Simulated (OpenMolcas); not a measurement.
# C3H5N (propanenitrile), step by step

Aim: a single-point energy (HF/ANO-L-MB), then the energy (CASSCF(6,6)/ANO-L-VDZ) of C3H5N (propanenitrile). 

The calculation is run with OpenMolcas 26.06.

**Experimental background.**

NIST CCCBDB quotes, for the gas: dipole moment 4.02 D.

The runs below are set against these values where they give the same quantity.

### 1 The structure to begin with

C3H5N has 9 atoms, charge 0, and is taken as a singlet. SMILES: `CCC#N`. Geometry: relaxed at PBE0-D4/def2-TZVP.

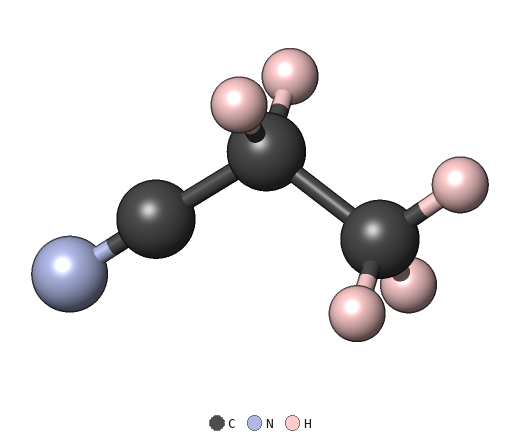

Viewed from a chosen angle; carbon dark grey, nitrogen light blue, hydrogen pink.

### 2 The energy at HF/ANO-L-MB (run 1)

step1.inp reads:

```
&GATEWAY
  Coord
  9
  bohr
  C     -0.76823036     1.56461764    -0.82802130
  C     -0.22134362    -0.60172659     0.99443058
  C      1.85334890    -2.19119413     0.14199402
  N      3.49682481    -3.42554434    -0.56122976
  H     -1.28100755     0.84807129    -2.69097000
  H     -2.33163858     2.70255402    -0.11381820
  H      0.88076355     2.78224377    -1.04052100
  H     -1.88825214    -1.80100348     1.22839757
  H      0.25949719     0.12194403     2.86971920
  Basis = ANO-L-MB
  Group = NoSym

&SEWARD

&SCF
  PrOrbitals = 0
```

Started as:

```bash
$ export MOLCAS_MEM=1860
$ pymolcas step1.inp > step1.log
```

The program printed:

```text
--- Start Module: gateway ---
[...]
--- Stop Module: gateway /rc=_RC_ALL_IS_WELL_ ---
--- Start Module: seward ---
[...]
      Basis functions           25
--- Stop Module: seward /rc=_RC_ALL_IS_WELL_ ---
[...]
--- Start Module: scf ---
[...]
       Convergence after  12 Iterations
[...]
::    Total SCF energy                               -170.5885565801
[...]
      Total spin, S                                     0.0000000000
[...]
      Total electronic charge=   30.000000
      Total            charge=   -0.000000
[...]
      Dipole Moment (debye):
      Origin of the operator (angstrom)=    0.5282   -0.5578   -0.0375
                   X= -2.7776E+00               Y=  2.2436E+00               Z=  1.0052E+00           Total=  3.7094E+00
      Quadrupole Moment (debye*angstrom):
[...]
--- Stop Module: scf /rc=_RC_ALL_IS_WELL_ ---
[...]
```

Run time: 2.1 s. Hardware: 1 thread of Arm Neoverse V2, shared host; peak memory 0.37 GiB.

### 3 A single-point energy at CASSCF(6,6)/ANO-L-VDZ (RICD fitting) (run 2)

step2.inp reads:

```
* C3H5N CASSCF

&gateway
 coord
 9
 bohr
 C     -0.76823036     1.56461764    -0.82802130
 C     -0.22134362    -0.60172659     0.99443058
 C      1.85334890    -2.19119413     0.14199402
 N      3.49682481    -3.42554434    -0.56122976
 H     -1.28100755     0.84807129    -2.69097000
 H     -2.33163858     2.70255402    -0.11381820
 H      0.88076355     2.78224377    -1.04052100
 H     -1.88825214    -1.80100348     1.22839757
 H      0.25949719     0.12194403     2.86971920
 basis=ANO-L-MB
 group=NoSym

&seward

&rasscf
 fileorb=$CurrDir/step1.ScfOrb
 alter=6
 1 7 13
 1 11 14
 1 12 15
 1 16 20
 1 17 22
 1 18 24
 spin=1
 nactel=6 0 0
 inactive=12
 ras2=6
 orblisting=Nothing
>>> COPY $Project.RunFile RUNFIL1
>>> COPY $Project.RasOrb INPORB

&gateway
 coord
 9
 bohr
 C     -0.76823036     1.56461764    -0.82802130
 C     -0.22134362    -0.60172659     0.99443058
 C      1.85334890    -2.19119413     0.14199402
 N      3.49682481    -3.42554434    -0.56122976
 H     -1.28100755     0.84807129    -2.69097000
 H     -2.33163858     2.70255402    -0.11381820
 H      0.88076355     2.78224377    -1.04052100
 H     -1.88825214    -1.80100348     1.22839757
 H      0.25949719     0.12194403     2.86971920
 basis=ANO-L-VDZ
 group=NoSym
 ricd

&seward
>>> COPY $Project.RunFile RUNFIL2

&expbas

&rasscf
 fileorb=$Project.ExpOrb
 spin=1
 nactel=6 0 0
 inactive=12
 ras2=6
 orblisting=Nothing
 orbappear=Compact
```

Started as:

```bash
$ export MOLCAS_MEM=1860
$ pymolcas step2.inp > step2.log
```

The program printed:

```text
--- Start Module: gateway ---

                                              &GATEWAY

                       available to each process: 1.9 GB of memory, 1 thread

++    Symmetry information:
      ---------------------

                    Character Table for C1

                             E
                    a        1  x, y, xy, Rz, z, xz, Ry, yz, Rx, I
--

++    Basis set information:
      ----------------------

      Basis set label: C.ANO-L...2S1P.

      Electronic valence basis set:
      ------------------
      Associated Effective Charge   6.000000 au
      Associated Actual Charge      6.000000 au
      Nuclear Model: Point charge

      Shell  nPrim  nBasis  Cartesian Spherical Contaminant
         s      14       2        X
         p       9       1        X

      Basis set label: N.ANO-L...2S1P.

[... 237 lines left out ...]
      Molecular orbital  14 of symmetry 1 MO space 2  weight is    0.390473
[... 18 lines left out ...]
      conf/sym  111111     Coeff  Weight
[... 28 lines left out ...]
      Final state energy(ies):
[... 81 lines left out ...]
      Spin density orbitals for root   1 are written to the SPDORB.1 file
[... 304 lines left out ...]
      printout of CI-coefficients larger than  0.05 for root  1
[... 15 lines left out ...]
++    Final optimization conditions:
[... 46 lines left out ...]
      Dipole Moment (debye):
[... 26 lines left out ...]
      Total       -0.3252  -0.2201   0.1538  -0.2716   0.1247   0.1230   0.1247   0.1453   0.1454
--

      Natural Bond Order analysis for root number:  1

++    Natural Bond Order analysis
      ---------------------------
      Based on LoProp computed density
      -------------------------------------------------------------------------------------
      Atom A       Atom B       Bond Order
      -------------------------------------------------------------------------------------
      NBO located      1.000 non-bonded electrons on atom C1
      NBO located      1.001 non-bonded electrons on atom C2
      NBO located      0.998 non-bonded electrons on atom C3
      NBO located      0.996 non-bonded electrons on atom N4
      The remaining   13.896 electrons are to be considered as diffuse
--

--

      Average orbitals are written to the RASORB file
      Natural orbitals for root   1 are written to the RASORB.1 file
      Spin density orbitals for root   1 are written to the SPDORB.1 file

--- Stop Module: rasscf /rc=_RC_NOT_CONVERGED_ ---
--- Module rasscf spent 8 seconds ---

.#######################.
.# Convergence problem #.
.#######################.

    Timing: Wall=12.37 User=11.08 System=1.24
```

Run time: 13 s. Hardware: 1 thread of Arm Neoverse V2, shared host; peak memory 0.37 GiB.

The run stopped without converging.

### 4 Summary of results

```
                         quantity                      value
 run 1, HF/ANO-L-MB: total energy              -170.58856 Eh
run 1, HF/ANO-L-MB: dipole moment                     3.71 D
  run 1, HF/ANO-L-MB: HOMO energy                  -15.22 eV
  run 1, HF/ANO-L-MB: LUMO energy                    3.91 eV
run 1, HF/ANO-L-MB: HOMO–LUMO gap                   19.12 eV
     run 2, CASSCF(6,6)/ANO-L-VDZ  no result (not converged)
```

What this shows: At HF/ANO-L-MB: The measured dipole moment is 4.02 D (NIST CCCBDB); the computed value is 0.31 D (8 %) too low. 1 of the 2 runs gave no usable result.
